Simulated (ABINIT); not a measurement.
# Band structure of CH₄

CH₄ in the cubic space group I4̄3m; a = 4.958 Å. These bands were taken from an LDA calculation by ABINIT (a plane-wave cutoff of 1007 eV). Dots are the computed points. Zero is the top of the valence band.

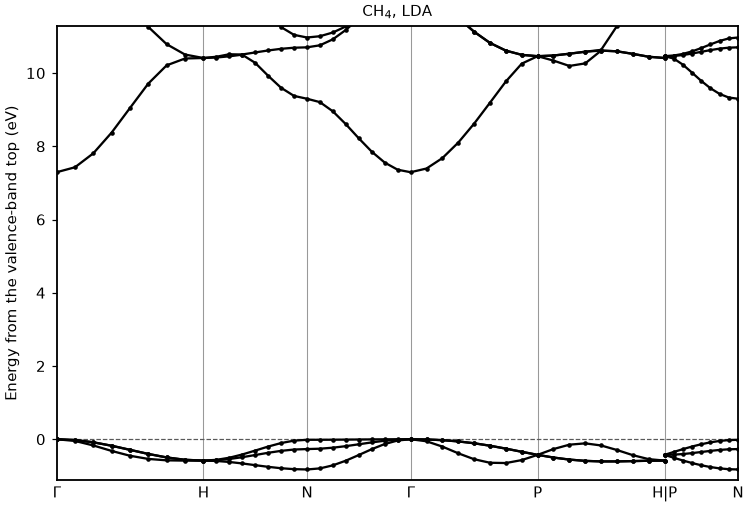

**Where on the path is the highest filled state?** At Γ.

**Where is the bottom of the conduction band?** At Γ.

**Is the gap on this path direct, and how large is it?** Direct, 7.29 eV.

LDA as a rule gives too small a gap, so the measured one is probably larger. Whether CH₄ takes this structure at room conditions isn't tested here.

Wall times in the study that this comes from, which may hold more runs than are used here (ABINIT, LDA, H4C, 5 atoms, cutoff 37 Ha), all on 4 MPI ranks of Intel Xeon Platinum 8375C at 2.90GHz (Ice Lake), shared host:

| run | k-mesh | wall time |
| --- | --- | --- |
| SCF | 6×6×6 | 9.3 s |
| bands | – | 9.5 s |

Each time is that of one step. Some steps read the files of earlier runs, which need not all be listed here.
